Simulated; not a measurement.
**Geometry relaxation of Na7Ag (part 1 of 2)**

The run: geometry relaxation of Na7Ag (8 atoms in the cell). Method and program: DFT PBEsol, scalar-relativistic, plane waves, PAW, no spin polarisation.

The structure derives from a Materials Project entry. It belongs to a series of runs on one base structure; here: 7 of 8 Ag sites taken by Na, cell and atoms relaxed.

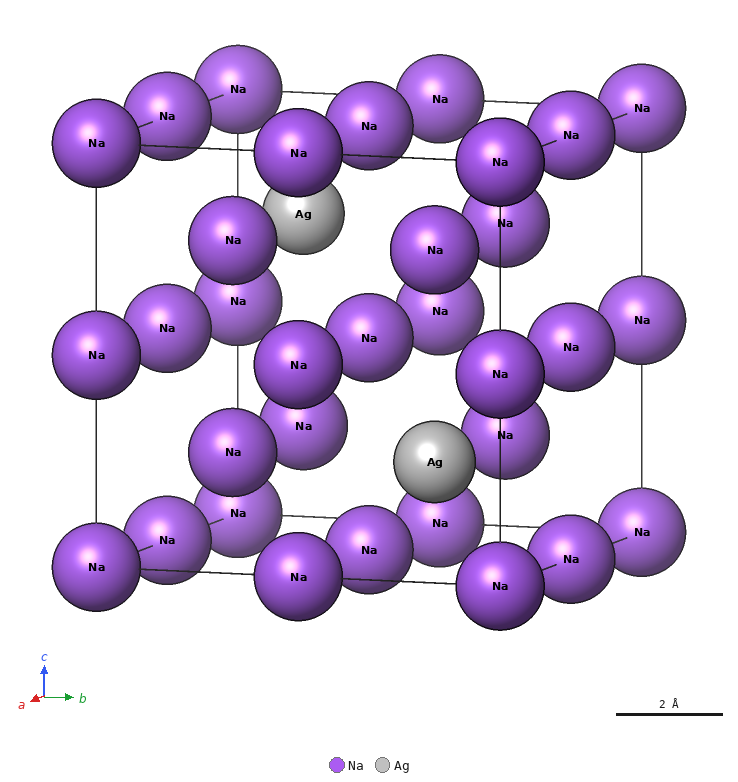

Figure 1. The starting structure (spheres-only view of the cell 2 times as large as that of the calculation, set on its symmetry axes, seen slightly off an axis). An atom can appear more than once, as a periodic image.

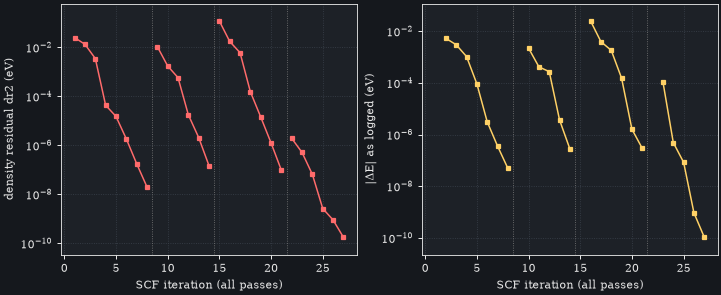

Figure 2. Convergence of the self-consistent field: density residual dr2 and size of the energy change against the SCF iteration. The dotted lines part the SCF passes of the relaxation: geometry steps, rejected trials and re-solves on a re-selected basis. The passes take 8, 6, 7 and 6 iterations.

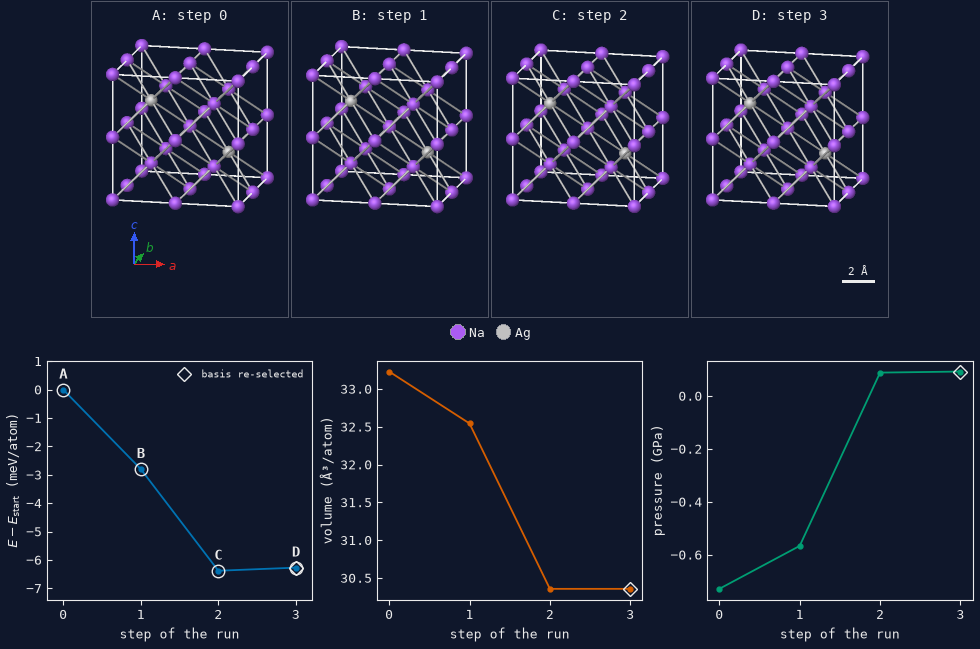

Figure 3. Frames of the relaxation (ball-and-stick view of the cell 2 times as large as that of the calculation, set on its symmetry axes, seen slightly off an axis) above the curves, on which the letters mark them (the first geometry is step 0 here and step 1 in the log).

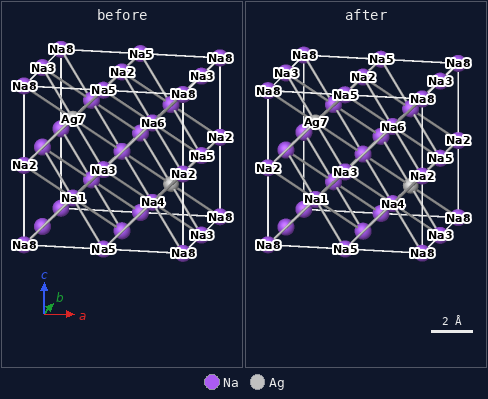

Figure 4. Before (left) and after (right) the relaxation, at one scale (ball-and-stick view of the cell 2 times as large as that of the calculation, set on its symmetry axes, seen slightly off an axis). The atoms keep their places relative to the cell (all moves are under 0.005 Å). The drawn cell changes as follows: a = b = c 8.101 → 7.861 Å (−3.0 %); the volume changes by −8.6 %. Distances before and after: Ag7–Na8 3.508 → 3.404 Å, Na1–Na2 3.508 → 3.404 Å. The space group stays Im-3m (No. 229). After 2 geometry steps the energy has fallen by 6.4 meV per atom. All forces vanish by symmetry, so only the cell relaxes. Pressure: −0.73 GPa at the start and 0.09 GPa at the end. A last SCF at the same geometry on a re-selected plane-wave basis shifts the energy by +0.1 meV per atom. (Atoms are counted from 1 in the order of the input.)

These pictures come from the run below.

Input
```yaml
crystal:
  lattice:
    - [-4.0506395803, -4.0506395803, 4.0506395803]
    - [-4.0506395803, 4.0506395803, -4.0506395803]
    - [4.0506395803, -4.0506395803, -4.0506395803]
  atoms:
    - { symbol: Na, position: [0.5, 0.5, 0.5] }
    - { symbol: Na, position: [0.0, 0.5, 0.5] }
    - { symbol: Na, position: [0.5, 0.0, 0.5] }
    - { symbol: Na, position: [0.0, 0.0, 0.5] }
    - { symbol: Na, position: [0.5, 0.5, 0.0] }
    - { symbol: Na, position: [0.0, 0.5, 0.0] }
    - { symbol: Ag, position: [0.5, 0.0, 0.0] }
    - { symbol: Na, position: [0.0, 0.0, 0.0] }
basis:
  ecutwfc: 420
kpoints:
  mp_grid: { grid: [8, 8, 8] }
hamiltonian:
  xc: pbesol
scf:
  occupations: { method: gaussian, width: 0.1 }
output:
  forces: true
  stress: true
  eigenvalues: true
relax:
  adjacent_minimum: "off"
  f_tol: 0.015
  max_steps: 60
  cell: { stress_tol: 0.15 }
```

Run as:
```bash
dft run input.yaml --threads 1 --pin off --max-ram 2560MiB --backend cpu --events-out ev --progress --plain --runs-dir out
```

The program's output
```
Engine: dft, x86_64-unknown-linux-gnu
Pseudopotentials: kind: paw
Pseudopotential: Na, paw, valence charge 9, recommended cutoff 420 eV (normal), Na.paw
Pseudopotential: Ag, paw, valence charge 19, recommended cutoff 420 eV (normal), Ag.paw
Functional definition: PBEsol
  exchange = pbesol_x
  correlation = pbesol_c
Crystal: 8 atoms, lattice volume = 265.846 Å³
Basis set: ecut = 420 eV, 5233 PW (Γ), exchange–correlation on 96×96×96 points (8 copies of the dense FFT grid, shifted against one another)
Bands: 50, of which v1, the nominal top of the filled ones, is band 41 counted from 1 (40 counted from 0)
Symmetry: 48 space group operations
Space group: Im-3m (ITA 229), of the structure as read, at distance tolerance 6.4e-5 Å
k-points: 29 of 512
Non-local potential: Na, projectors of the file, l = 0: 3, l = 1: 2, l = 2: 1
Non-local potential: Ag, projectors of the file, l = 0: 3, l = 1: 2, l = 2: 2, l = 3: 1
PAW form: soft (Blöchl's): semilocal exchange-correlation on the pseudo side does not see the compensation charge
PAW frozen core: Na, regenerated for the run's functional, and the local potential with it (the file was generated under x = pbe(κ = 0.804, μ = 0.2195149727645171), c = pbe(β = 0.06672455060314922))
PAW frozen core: Ag, regenerated for the run's functional, and the local potential with it (the file was generated under x = pbe(κ = 0.804, μ = 0.2195149727645171), c = pbe(β = 0.06672455060314922))
PAW one-centre angular grid: Na, 110 points (default); XC on 64 Gauss nodes
PAW one-centre angular grid: Ag, 590 points (default); XC on 64 Gauss nodes
Initial density: superposition of atomic densities (neutral atoms: chi_scale 0, normalization atom), corrected by the library's trained network
Initial wavefunctions: pseudopotential atomic-orbital guess
Functional: x = pbesol(κ = 0.804, μ = 0.12345679012345678), c = pbesol(β = 0.046)
SCF iter   1: F=—  HF=-17852.768186 eV  |F-HF|=—  |Δ(HF+E_count)|=         —  Δρ=2.33e-3  dr2=2.51e-2  ethr=1.77e-3  ⟨swp⟩=9.5  Hψ=5486  notcnv=0
preconditioner: auto → Kerker (q_TF=auto, 2.243 Å⁻¹)  [metal: Δε(μ)=0.055 eV  Ē_g=5.112 eV  σ=0.100 eV  W_gap=0.30  n_scr=54 (ndim 8)  ℏωp=9.7 eV  f_vac=0.000  D(μ)=1.49/eV (n_scr^D=0)]
SCF iter   2: F=—  HF=-17852.762863 eV  |F-HF|=—  |Δ(HF+E_count)|=   5.32e-3  Δρ=1.00e-3  dr2=1.33e-2  ethr=3.06e-5  ⟨swp⟩=3.0  Hψ=2426  notcnv=0  defer=1
SCF iter   3: F=—  HF=-17852.759865 eV  |F-HF|=—  |Δ(HF+E_count)|=   3.00e-3  Δρ=4.60e-4  dr2=3.50e-3  ethr=1.62e-5  ⟨swp⟩=2.0  Hψ=1460  notcnv=0  defer=1
SCF iter   4: F=—  HF=-17852.758812 eV  |F-HF|=—  |Δ(HF+E_count)|=   1.05e-3  Δρ=1.12e-4  dr2=4.32e-5  ethr=4.26e-6  ⟨swp⟩=2.0  Hψ=1510  notcnv=0  defer=1
SCF iter   5: F=—  HF=-17852.758720 eV  |F-HF|=—  |Δ(HF+E_count)|=   9.18e-5  Δρ=6.08e-5  dr2=1.52e-5  ethr=5.26e-8  ⟨swp⟩=2.0  Hψ=2553  notcnv=0  defer=1
SCF iter   6: F=—  HF=-17852.758717 eV  |F-HF|=—  |Δ(HF+E_count)|=   3.12e-6  Δρ=2.59e-5  dr2=1.83e-6  ethr=1.85e-8  ⟨swp⟩=2.0  Hψ=2490  notcnv=0  defer=1
SCF iter   7: F=—  HF=-17852.758716 eV  |F-HF|=—  |Δ(HF+E_count)|=   3.58e-7  Δρ=5.20e-6  dr2=1.78e-7  ethr=2.23e-9  ⟨swp⟩=2.0  Hψ=2524  notcnv=0  defer=1
SCF iter   8: F=-17852.758716 eV  HF=-17852.758716 eV  |F-HF|=9.07e-9  |Δ(HF+E_count)|=   4.91e-8  Δρ=1.99e-6  dr2=2.00e-8  ethr=1.22e-10  ⟨swp⟩=10.0  Hψ=5777  notcnv=0
SCF 1 converged in 8 iterations: F = -17852.758716 eV  dr2 = 2.00e-8
  greatest PAW one-centre occupation: 1.001 electrons in one spin orbital (limit 2), on the Ag atom at site 6 (counted from 0), in its partial waves of l = 0
relax step   1: F+E_penalty+E_count = -17852.75871625 eV  Δ(F+E_penalty+E_count) = +0.000e0 eV  max|allowed force component| = 2.594e-29 eV/Å  Δτ_max = 0.0000 Å  P = -0.729 GPa  Ω = 265.846 Å³  (8 SCF iters, dr2 threshold 1.00e-7 eV, accepted)
Crystal: 8 atoms, lattice volume = 260.354 Å³
Basis set: ecut = 420 eV, 5089 PW (Γ), exchange–correlation on 96×96×96 points (8 copies of the dense FFT grid, shifted against one another)
Initial density: handed on by an earlier stage of this run
Initial wavefunctions: those handed on with the density
iter 1 solved again at ethr=1.31e-5 eV; its pass at ethr=3.10e-3 eV (dr2=1.07e-2 eV) is discarded
SCF iter   1: F=—  HF=-17852.784011 eV  |F-HF|=—  |Δ(HF+E_count)|=         —  Δρ=1.32e-3  dr2=1.07e-2  ethr=1.31e-5  ⟨swp⟩=1.1  Hψ=6072  notcnv=0
preconditioner: auto → Kerker (q_TF=auto, 2.250 Å⁻¹)  [metal: Δε(μ)=0.041 eV  Ē_g=5.023 eV  σ=0.100 eV  W_gap=0.23  n_scr=54 (ndim 8)  ℏωp=9.8 eV  f_vac=0.000  D(μ)=1.51/eV (n_scr^D=0)]
SCF iter   2: F=—  HF=-17852.781791 eV  |F-HF|=—  |Δ(HF+E_count)|=   2.22e-3  Δρ=5.01e-4  dr2=1.74e-3  ethr=1.30e-5  ⟨swp⟩=2.0  Hψ=1623  notcnv=0
SCF iter   3: F=—  HF=-17852.781372 eV  |F-HF|=—  |Δ(HF+E_count)|=   4.19e-4  Δρ=2.46e-4  dr2=5.81e-4  ethr=2.12e-6  ⟨swp⟩=1.8  Hψ=1501  notcnv=0
SCF iter   4: F=—  HF=-17852.781099 eV  |F-HF|=—  |Δ(HF+E_count)|=   2.73e-4  Δρ=6.14e-5  dr2=1.76e-5  ethr=7.08e-7  ⟨swp⟩=2.0  Hψ=1713  notcnv=0
SCF iter   5: F=—  HF=-17852.781096 eV  |F-HF|=—  |Δ(HF+E_count)|=   3.65e-6  Δρ=2.38e-5  dr2=2.08e-6  ethr=2.15e-8  ⟨swp⟩=2.0  Hψ=1706  notcnv=0
SCF iter   6: F=-17852.781095 eV  HF=-17852.781095 eV  |F-HF|=9.00e-8  |Δ(HF+E_count)|=   2.75e-7  Δρ=7.53e-6  dr2=1.47e-7  ethr=9.76e-10  ⟨swp⟩=6.6  Hψ=5358  notcnv=0
SCF 2 converged in 6 iterations: F = -17852.781095 eV  dr2 = 1.47e-7
relax step   2: F+E_penalty+E_count = -17852.78109517 eV  Δ(F+E_penalty+E_count) = -2.238e-2 eV  max|allowed force component| = 3.058e-29 eV/Å  Δτ_max = 0.0000 Å  P = -0.566 GPa  Ω = 260.354 Å³  energy of the carried Pulay correction = +1.324e-4 eV  (6 SCF iters, dr2 threshold 8.00e-7 eV, accepted)
Crystal: 8 atoms, lattice volume = 242.855 Å³
Basis set: ecut = 420 eV, 4753 PW (Γ), exchange–correlation on 96×96×96 points (8 copies of the dense FFT grid, shifted against one another)
iter 1 solved again at ethr=1.41e-4 eV; its pass at ethr=3.10e-3 eV (dr2=1.15e-1 eV) is discarded
SCF iter   1: F=—  HF=-17852.840555 eV  |F-HF|=—  |Δ(HF+E_count)|=         —  Δρ=4.68e-3  dr2=1.19e-1  ethr=1.41e-4  ⟨swp⟩=1.1  Hψ=6148  notcnv=0
preconditioner: auto → Kerker (q_TF=auto, 2.277 Å⁻¹)  [metal: Δε(μ)=0.057 eV  Ē_g=5.041 eV  σ=0.100 eV  W_gap=0.31  n_scr=54 (ndim 8)  ℏωp=10.1 eV  f_vac=0.000  D(μ)=1.45/eV (n_scr^D=0)]
SCF iter   2: F=—  HF=-17852.815685 eV  |F-HF|=—  |Δ(HF+E_count)|=   2.49e-2  Δρ=1.72e-3  dr2=1.75e-2  ethr=1.41e-4  ⟨swp⟩=2.0  Hψ=1624  notcnv=0
SCF iter   3: F=—  HF=-17852.811738 eV  |F-HF|=—  |Δ(HF+E_count)|=   3.95e-3  Δρ=8.64e-4  dr2=6.06e-3  ethr=2.13e-5  ⟨swp⟩=1.2  Hψ=1689  notcnv=0
SCF iter   4: F=—  HF=-17852.809915 eV  |F-HF|=—  |Δ(HF+E_count)|=   1.82e-3  Δρ=1.87e-4  dr2=1.54e-4  ethr=7.39e-6  ⟨swp⟩=2.0  Hψ=1635  notcnv=0
SCF iter   5: F=—  HF=-17852.809763 eV  |F-HF|=—  |Δ(HF+E_count)|=   1.52e-4  Δρ=6.30e-5  dr2=1.44e-5  ethr=1.88e-7  ⟨swp⟩=2.0  Hψ=2567  notcnv=0
SCF iter   6: F=—  HF=-17852.809761 eV  |F-HF|=—  |Δ(HF+E_count)|=   1.61e-6  Δρ=2.33e-5  dr2=1.26e-6  ethr=1.76e-8  ⟨swp⟩=3.0  Hψ=2497  notcnv=0
SCF iter   7: F=-17852.809761 eV  HF=-17852.809761 eV  |F-HF|=1.88e-8  |Δ(HF+E_count)|=   2.92e-7  Δρ=6.21e-6  dr2=9.61e-8  ethr=9.76e-10  ⟨swp⟩=9.2  Hψ=5677  notcnv=0
SCF 3 converged in 7 iterations: F = -17852.809761 eV  dr2 = 9.61e-8
relax step   3: F+E_penalty+E_count = -17852.80976094 eV  Δ(F+E_penalty+E_count) = -2.867e-2 eV  max|allowed force component| = 1.237e-28 eV/Å  Δτ_max = 0.0000 Å  P = +0.088 GPa  Ω = 242.855 Å³  energy of the carried Pulay correction = +5.735e-4 eV  (7 SCF iters, dr2 threshold 8.00e-7 eV, accepted)
Initial wavefunctions: pseudopotential atomic-orbital guess (no wavefunctions were taken with the density)
iter 1 solved again at ethr=2.84e-8 eV; its pass at ethr=3.10e-3 eV (dr2=2.33e-5 eV) is discarded
```

Cost: the PBEsol cell relaxation behind this (8 atoms in its input) took 59 s on one thread of Intel Xeon Platinum 8375C (Ice Lake), with a peak memory of 0.68 GiB. The host was shared, and the program was a development build.
